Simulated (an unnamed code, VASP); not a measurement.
## Cross-check of Li2O between VASP and the unnamed code

One calculation is typed for both programs; each brings its own data sets and cutoff. How far apart do they land?

Main program and level: unnamed code; plane waves, with VASP 6.6.1 beside it; relaxation of cell and atoms at LDA.

## Step 1: Starting point

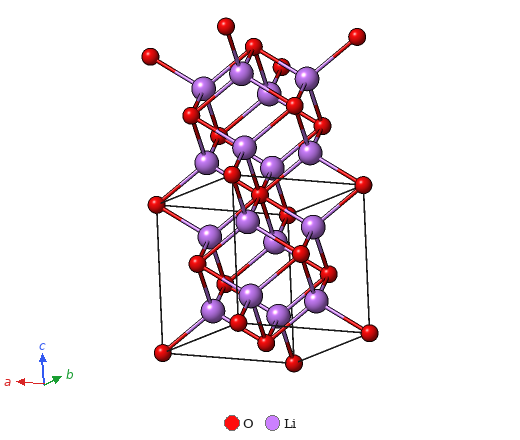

Start, viewed from a free direction; oxygen red, lithium purple. 1×1×2 cells are drawn. This picture shows the conventional cell, with its axes. Some periodic images of atoms are drawn too.

## Step 2: unnamed code: relaxation of cell and atoms, LDA

The unnamed code runs on its default PAW (the set named soft_2) files.

The relaxed volume is the usual yardstick between codes: its relative difference is about their pressure difference at one cell divided by the bulk modulus.

Contents of input.yaml:

```yaml
crystal:
  lattice:
    - [0.0, 2.2424148269, 2.2424148269]
    - [2.2424148269, 0.0, 2.2424148269]
    - [2.2424148269, 2.2424148269, 0.0]
  atoms:
    - { symbol: O, position: [0.0, 0.0, 0.0] }
    - { symbol: Li, position: [0.75, 0.75, 0.75] }
    - { symbol: Li, position: [0.25, 0.25, 0.25] }
hamiltonian:
  xc: lda
  pseudopotentials: { kind: paw }
kpoints:
  mp_grid: { grid: [8, 8, 8] }
scf:
  occupations: { method: gaussian, width: 0.03 }
relax:
  f_tol: 0.01
  max_steps: 60
  cell: { stress_tol: 0.05 }
output:
  forces: true
  stress: true
  write_density: true
  write_potential: true
  elf: true
  volumetric_format: npy
```

Command:

```console
$ dft run input.yaml --threads 4 --pin off --max-ram 9216MiB --backend cpu --events-out ev --progress --plain --runs-dir out
```

Numbers of over 12 decimals in the logs are rounded to 6 here.

Log:

```text
Engine: dft, aarch64-unknown-linux-gnu
Pseudopotentials: kind: paw
Pseudopotential: O, paw, valence charge 6, recommended cutoff 420 eV (normal), O.paw
Pseudopotential: Li, paw, valence charge 3, recommended cutoff 420 eV (normal), Li.paw
Functional definition: SPW92
  exchange = slater_x
  correlation = pw_c
Crystal: 3 atoms, lattice volume = 22.552 Å³
Basis set: ecut = 420 eV, 459 PW (Γ)
Bands: 10, of which v1, the nominal top of the filled ones, is band 6 counted from 1 (5 counted from 0)
Symmetry: 48 space group operations
Space group: Fm-3m (ITA 225), of the structure as read, at distance tolerance 2.8e-5 Å
k-points: 29 of 512
Non-local potential: O, projectors of the file, l = 0: 2, l = 1: 2, l = 2: 1
Non-local potential: Li, projectors of the file, l = 0: 3, l = 1: 2, l = 2: 1
PAW form: soft (Blöchl's): semilocal exchange-correlation on the pseudo side does not see the compensation charge
PAW frozen core: O, regenerated for the run's functional, and the local potential with it (the file was generated under x = pbe(κ = 0.804, μ = 0.219515), c = pbe(β = 0.066725))
PAW one-centre angular grid: O, 110 points (default); XC on 64 Gauss nodes
PAW one-centre angular grid: Li, 110 points (default); XC on 64 Gauss nodes
Initial density: superposition of atomic densities (neutral atoms: chi_scale 0, normalization atom), corrected by the library's trained network
Initial wavefunctions: pseudopotential atomic-orbital guess
Functional: x = slater, c = lda
SCF iter   1: F=—  HF=-961.945552 eV  |F-HF|=—  |Δ(HF+E_count)|=         —  Δρ=1.68e-2  dr2=5.46e-2  ethr=1.77e-3  ⟨swp⟩=4.4  Hψ=1636  notcnv=0
preconditioner: auto → none  [insulator: Δε(μ)=4.725 eV  Ē_g=16.292 eV  σ=0.030 eV  W_gap=1.00  n_scr=8 (ndim 8)  ℏωp=22.1 eV  f_vac=0.000  D(μ)=0.00/eV (n_scr^D=0)  ε∞_Penn≈2.8]
SCF iter   2: F=—  HF=-961.923857 eV  |F-HF|=—  |Δ(HF+E_count)|=   2.17e-2  Δρ=5.49e-3  dr2=6.14e-3  ethr=4.55e-4  ⟨swp⟩=2.0  Hψ=618  notcnv=0
SCF iter   3: F=—  HF=-961.920669 eV  |F-HF|=—  |Δ(HF+E_count)|=   3.19e-3  Δρ=6.66e-4  dr2=5.16e-5  ethr=5.12e-5  ⟨swp⟩=2.2  Hψ=563  notcnv=0
SCF iter   4: F=—  HF=-961.920649 eV  |F-HF|=—  |Δ(HF+E_count)|=   2.01e-5  Δρ=5.33e-5  dr2=5.96e-7  ethr=4.30e-7  ⟨swp⟩=1.8  Hψ=359  notcnv=0
iter 5 did not close the SCF: its close was put off for the readings that it lacked (scf_convergence_deferred on its scf_iter line)
SCF iter   5: F=-961.920649 eV  HF=-961.920649 eV  |F-HF|=5.25e-9  |Δ(HF+E_count)|=   2.22e-8  Δρ=9.37e-6  dr2=1.03e-8  ethr=4.97e-9  ⟨swp⟩=2.2  Hψ=387  notcnv=0
SCF iter   6: F=-961.920649 eV  HF=-961.920649 eV  |F-HF|=4.80e-11  |Δ(HF+E_count)|=  1.37e-10  Δρ=8.13e-7  dr2=9.24e-11  ethr=8.62e-11  ⟨swp⟩=3.9  Hψ=1244  notcnv=0
SCF 1 converged in 6 iterations: F = -961.920649 eV  dr2 = 9.24e-11
  greatest PAW one-centre occupation: 1.001 electrons in one spin orbital (limit 2), on the Li atom at site 2 (counted from 0), in its partial waves of l = 0
relax step   1: F+E_penalty+E_count = -961.92064903 eV  Δ(F+E_penalty+E_count) = +0.000e0 eV  max|allowed force component| = 2.467e-17 eV/Å  Δτ_max = 0.0000 Å  P = +0.563 GPa  Ω = 22.552 Å³  (6 SCF iters, dr2 threshold 1.00e-7 eV, accepted)
[...]
relax step   2: F+E_penalty+E_count = -961.92057729 eV  Δ(F+E_penalty+E_count) = +7.174e-5 eV  max|allowed force component| = 1.727e-16 eV/Å  Δτ_max = 0.0000 Å  P = +0.387 GPa  Ω = 22.590 Å³  energy of the carried Pulay correction = -1.862e-4 eV  (7 SCF iters, dr2 threshold 3.00e-7 eV, accepted)
[...]
relax step   3: F+E_penalty+E_count = -961.92027104 eV  Δ(F+E_penalty+E_count) = +3.062e-4 eV  max|allowed force component| = 1.820e-16 eV/Å  Δτ_max = 0.0000 Å  P = +0.003 GPa  Ω = 22.675 Å³  energy of the carried Pulay correction = -5.957e-4 eV  (6 SCF iters, dr2 threshold 3.00e-7 eV, accepted)
[...]
relax step   4: F+E_penalty+E_count = -961.92094512 eV  Δ(F+E_penalty+E_count) = -6.741e-4 eV  max|allowed force component| = 2.375e-16 eV/Å  Δτ_max = 0.0000 Å  P = +0.044 GPa  Ω = 22.675 Å³  stress off target by 4.44e-2 GPa  SCF on the basis re-selected at this cell (its energy is not comparable with the rows above)  (8 SCF iters)
basis re-selected at this cell: Δ(F+E_penalty+E_count) = -6.741e-4 eV, ΔP = +0.042 GPa vs the last step (what re-selecting the basis moved, of the pressure what is left beyond the Pulay correction that the steps carried, after the strain that the cell walked since its last selection, with what the two solves' SCF thresholds leave and, on support functions, any second-order correction that the steps lacked; it is no m [...]
SCF converged after 8 iterations
Free energy (F): -961.920945 eV
Harris-Foulkes:  -961.920945 eV  (|F-HF|=1.14e-13)
Internal energy: -961.920945 eV  (E = F + TS)
E sigma→0 (E₀):  -961.920945 eV
Fermi energy:    5.628133 eV
--- Per-component energies (eV) ---
  E_band       = -166.187816
  E_kinetic    = 223.168952
  E_local      = -546.863340  (includes V_loc(G=0)·N_el)
  E_nonlocal   = -15.468912
  E_hartree    = 178.688597
  E_xc         = -96.300893
  E_vxc        = -124.291916  (∫ρ·V_xc dr)
  E_paw        = -184.550345  (= ΣΔE_a)
  E_vpaw       = -60.112347  (= ΣTr[D̂ρ^β])
  E_aug_tail   = 0.002552  (compensation charges beyond the density's cutoff)
  E_ewald      = -520.694479
  E_core_change = 0.096921  (= ΣΔE_core)
  E_smearing   = -0.000000  (= −TS)
  E_closure    = -0.000000  (closes the sum)
  Σ components = -961.920945   (vs F -961.920945, Δ=0.00e0)
--- Forces (eV/Å), atoms counted from 1 ---
  atom   1  O     -0.00000000     0.00000000     0.00000000
  atom   2  Li     0.00000000    -0.00000000    -0.00000000
  atom   3  Li     0.00000000     0.00000000     0.00000000
  max |Σ_I F_I| component: 3.70e-17 eV/Å
--- Stress (GPa, compression-positive) ---
        0.044391      -0.000000      -0.000000
       -0.000000       0.044391       0.000000
       -0.000000       0.000000       0.044391
  P = ⅓ Tr σ = 0.0444 GPa (0.444 kbar)
--- Band table (eV; the first three rows and the last of 29) ---
  k-point 0: bands = ["-38.5709", "-38.0924", "-12.0885", "3.1483", "3.1483", "3.1483", "9.0307", "15.2160", "15.2160", "15.2160"]
  k-point 1: bands = ["-38.5494", "-38.1076", "-12.0605", "2.6015", "3.0657", "3.0657", "9.4216", "15.3154", "15.4557", "15.4557"]
  k-point 2: bands = ["-38.4898", "-38.1522", "-11.9884", "1.4726", "2.8777", "2.8777", "10.3824", "15.2739", "15.7497", "15.7497"]
  k-point 28: bands = ["-38.3019", "-38.3019", "-11.8244", "1.0608", "1.5430", "1.5430", "10.4875", "13.9652", "18.0144", "18.0144"]
--- Relaxed structure (3 steps of the walk, 3 accepted, 1 SCFs on fresh bases) ---
  F+E_penalty+E_count = -961.92094512 eV   max|allowed force component| = 2.375e-16 eV/Å   (the final SCF, on the basis selected at the relaxed cell)
  cell:  # Å, volume = 22.6754 Å³
    - [0, 2.246509, 2.246509]
    - [2.246509, 0, 2.246509]
    - [2.246509, 2.246509, 0]
  atoms:
    - { symbol: O, position: [0, 0, 0] }
    - { symbol: Li, position: [0.75, 0.75, 0.75] }
    - { symbol: Li, position: [0.25, 0.25, 0.25] }
```

It took 1.2 s on 4 threads of Arm Neoverse V1, shared host; peak memory 0.28 GiB; 2.9 s of CPU time.

## Step 3: VASP: relaxation of cell and atoms, LDA

The same cell, functional (in two slightly different forms), mesh and smearing now go to VASP, with its own data sets and cutoff.

Lines of VASP's logs that name or quote its potential files are left out.

Contents of INCAR:

```
SYSTEM = Li2O
PREC = Accurate
ENCUT = 700
EDIFF = 1E-07
NELM = 100
ISMEAR = 0
SIGMA = 0.03
LREAL = .FALSE.
ALGO = Normal
GGA = CA
NBANDS = 12
LORBIT = 11
LWAVE = .FALSE.
LCHARG = .FALSE.
KPAR = 4
IBRION = 2
NSW = 50
ISIF = 3
EDIFFG = -0.002
```

Contents of POSCAR:

```
Li2O
1.0
    0.0000000000      2.2424148269      2.2424148269
    2.2424148269      0.0000000000      2.2424148269
    2.2424148269      2.2424148269      0.0000000000
O Li
1 2
Direct
    0.0000000000      0.0000000000      0.0000000000
    0.7500000000      0.7500000000      0.7500000000
    0.2500000000      0.2500000000      0.2500000000
```

Contents of KPOINTS:

```
Automatic mesh
0
Gamma
8 8 8
0 0 0
```

The projector-augmented-wave data sets are O and Li_sv (LDA family, release 64).

Command:

```console
$ mpirun -np 4 vasp_std
```

Log:

```text
[banner, memory and clock lines left out]
running    4 mpi-ranks, on    1 nodes
 distrk:  each k-point on    1 cores,    4 groups
 distr:  one band on    1 cores,    1 groups

 POSCAR found type information on POSCAR O Li
 POSCAR found :  2 types and       3 ions
 LDA part: xc-table for (Slater(with rela. corr.)+CA(PZ))
 , standard interpolation
 POSCAR, INCAR and KPOINTS ok, starting setup
 FFT: planning ... GRIDC
 FFT: planning ... GRID_SOFT
 FFT: planning ... GRID
 WAVECAR not read
 entering main loop
       N       E                     dE             d eps       ncg     rms          rms(c)
DAV:   1     0.560179761097E+02    0.56018E+02   -0.70901E+03   696   0.131E+03
DAV:   2    -0.116655378566E+02   -0.67684E+02   -0.64521E+02   828   0.276E+02
DAV:   3    -0.174714714993E+02   -0.58059E+01   -0.57591E+01  1296   0.604E+01
DAV:   4    -0.175095899371E+02   -0.38118E-01   -0.38111E-01   844   0.663E+00
DAV:   5    -0.175098117164E+02   -0.22178E-03   -0.22178E-03   952   0.418E-01    0.729E+00
DAV:   6    -0.158349229206E+02    0.16749E+01   -0.81056E+00   716   0.162E+01    0.275E+00
DAV:   7    -0.157828629987E+02    0.52060E-01   -0.19085E-01   816   0.330E+00    0.144E+00
DAV:   8    -0.157593269920E+02    0.23536E-01   -0.65697E-02   888   0.242E+00    0.362E-01
DAV:   9    -0.157579769887E+02    0.13500E-02   -0.55711E-03   804   0.674E-01    0.101E-01
DAV:  10    -0.157580753792E+02   -0.98390E-04   -0.27908E-04   808   0.154E-01    0.370E-02
DAV:  11    -0.157580581454E+02    0.17234E-04   -0.26856E-05   796   0.618E-02    0.808E-03
DAV:  12    -0.157580579142E+02    0.23113E-06   -0.31318E-06   944   0.196E-02    0.365E-03
DAV:  13    -0.157580578115E+02    0.10276E-06   -0.11920E-06   804   0.982E-03    0.943E-04
DAV:  14    -0.157580578089E+02    0.25959E-08   -0.15328E-08   408   0.135E-03
   1 F= -.15758058E+02 E0= -.15758058E+02  d E =-.157581E+02
 curvature:   0.00 expect dE= 0.000E+00 dE for cont linesearch  0.000E+00
 trial: gam= 0.00000 g(F)=  0.187E-49 g(S)=  0.528E-06 ort = 0.000E+00 (trialstep = 0.100E+01)
 search vector abs. value=  0.528E-06
 reached required accuracy - stopping structural energy minimisation
```

Parts of OUTCAR (step 3):

```text
ion  position               nearest neighbor table
   1  0.000  0.000  0.000-   2 1.94   2 1.94   2 1.94   2 1.94   3 1.94   3 1.94   3 1.94   3 1.94

  LATTYP: Found a face centered cubic cell.
 ALAT       =     4.4848296538

 Subroutine GETGRP returns: Found 48 space group operations
 (whereof 48 operations were pure point group operations)

The static configuration has the point symmetry O_h .

 Found     29 irreducible k-points:

   k-points           NKPTS =     29   k-points in BZ     NKDIM =     29   number of bands    NBANDS=     12

   dimension x,y,z NGX =    28 NGY =   28 NGZ =   28
   dimension x,y,z NGXF=    56 NGYF=   56 NGZF=   56

   ENCUT  =  700.0 eV  51.45 Ry    7.17 a.u.   6.84  6.84  6.84*2*pi/ulx,y,z

   NELECT =      12.0000    total number of electrons

 k-points in reciprocal lattice and weights: Automatic mesh
   0.00000000  0.00000000  0.00000000       0.002
   0.12500000  0.00000000  0.00000000       0.016
   0.25000000  0.00000000  0.00000000       0.016
   0.37500000  0.00000000  0.00000000       0.016
   0.50000000  0.00000000  0.00000000       0.008
   0.12500000  0.12500000  0.00000000       0.012
   0.25000000  0.12500000  0.00000000       0.047
   0.37500000  0.12500000  0.00000000       0.047
   0.50000000  0.12500000  0.00000000       0.047
[...]
-0.37500000  0.50000000  0.12500000       0.023
  -0.25000000  0.50000000  0.25000000       0.012

 average (electrostatic) potential at core
       1 -71.5833       2 -62.6030       3 -62.6030

 E-fermi :   1.8326

 k-point     1 :       0.0000    0.0000    0.0000
  band No.  band energies     occupation
    ...
      2     -39.6148      2.00000
      3     -13.5967      2.00000
      4       1.6462      2.00000
      5       1.6462      2.00000
      6       1.6462      2.00000
      7       7.5811      0.00000
      8      13.7270      0.00000
      9      13.7270      0.00000
     10      13.7270      0.00000
     11      21.3065      0.00000
    ...

 k-point     2 :       0.1250    0.0000    0.0000
  band No.  band energies     occupation
    ...
      2     -39.6301      2.00000
      3     -13.5677      2.00000
      4       1.0963      2.00000
      5       1.5623      2.00000
      6       1.5623      2.00000
      7       7.9697      0.00000
      8      13.8337      0.00000
      9      13.9691      0.00000
     10      13.9691      0.00000
     11      19.8527      0.00000
    ...

 k-point     3 :       0.2500    0.0000    0.0000
  band No.  band energies     occupation
    ...
      2     -39.6754      2.00000
      3     -13.4928      2.00000
      4      -0.0402      2.00000
      5       1.3730      2.00000
      6       1.3730      2.00000
      7       8.9271      0.00000
      8      13.8077      0.00000
      9      14.2652      0.00000
     10      14.2652      0.00000
     11      18.9576      0.00000
    ...

  Total        0.0033079      0.0033079      0.0033079      0.0000000      0.0000000      0.0000000
  in kB        0.2350123      0.2350123      0.2350123      0.0000000      0.0000000      0.0000000
  external PRESSURE =       0.2350123 kB  Pullay stress =       0.0000000 kB

  energy-cutoff  :      700.00
  volume of cell :       22.55
      direct lattice vectors                 reciprocal lattice vectors
     0.000000000  2.242414827  2.242414827    -0.222973909  0.222973909  0.222973909
     2.242414827  0.000000000  2.242414827     0.222973909 -0.222973909  0.222973909
     2.242414827  2.242414827  0.000000000     0.222973909  0.222973909 -0.222973909

 POSITION                                       TOTAL-FORCE (eV/Angst)
 -----------------------------------------------------------------------------------
      0.00000      0.00000      0.00000        -0.000000     -0.000000     -0.000000
      3.36362      3.36362      3.36362         0.000000      0.000000      0.000000
      1.12121      1.12121      1.12121        -0.000000     -0.000000     -0.000000
 -----------------------------------------------------------------------------------
    total drift:                                0.000000      0.000000      0.000000

  FREE ENERGIE OF THE ION-ELECTRON SYSTEM (eV)
  ---------------------------------------------------
  free  energy   TOTEN  =       -15.7580578089 eV

  energy  without entropy=      -15.7580578089  energy(sigma->0) =      -15.75805781

 reached required accuracy - stopping structural energy minimisation

 total charge
# of ion       s       p       d       tot
------------------------------------------
    1        1.519   3.518   0.000   5.037
    2        2.043   0.124   0.000   2.166
    3        2.043   0.124   0.000   2.166
--------------------------------------------------
tot          5.604   3.765   0.000   9.370

[... 3 further parts left out ...]
```

## Step 4: Differences

Known differences besides the PAW data sets themselves: the two LDA forms differ slightly; both relaxations stop at a tolerance, which leaves soft axes loose, and VASP keeps its plane-wave basis; the cutoff is 420 eV in the unnamed code and 700 eV in VASP; the unnamed code makes its cores anew for this functional, VASP keeps those of its LDA data sets; the unnamed code adds a Pulay correction to the stress that steers its cell, VASP none. Total energies have different zeros and are not compared.

Both answers:

| quantity | unnamed code | VASP | difference |
| --- | --- | --- | --- |
| volume (Å³) | 22.68 | 22.55 | +0.55 % |
| edge a after relaxation, in the typed setting (Å) | 3.177 | 3.171 | +0.18 % |

The walks stopped with 0.04 GPa left in the unnamed code and 0.02 GPa in VASP; each walk ends within a tolerance, so the volume difference is uncertain by about these residues over the bulk modulus, most in soft cells.

## Step 5: Outcome

```yaml
difference_in_volume_relaxation_of_cell_and_atoms_lda: 0.55 %
```

In words: The difference in volume is 0.55 % (relaxation of cell and atoms, LDA), within the 1.2 % picked in this series as the mark of a large difference, as far as the stopping tolerances let one tell. Differences of this kind measure data sets and numerical settings, not the functional's error against experiment.

[Lines on the potential files, build, host, timing and source positions are cut from VASP's logs without a mark.]

[Logs are printed without paths, hosts, clocks, repeated set-up lines and the standing remarks that a program may print on its own settings, such as how far it seeks lower states.]

[Hosts, paths, dates, database ids (printed as entryN), source tags and the programs' standing remarks are cut or masked in the printed files.]
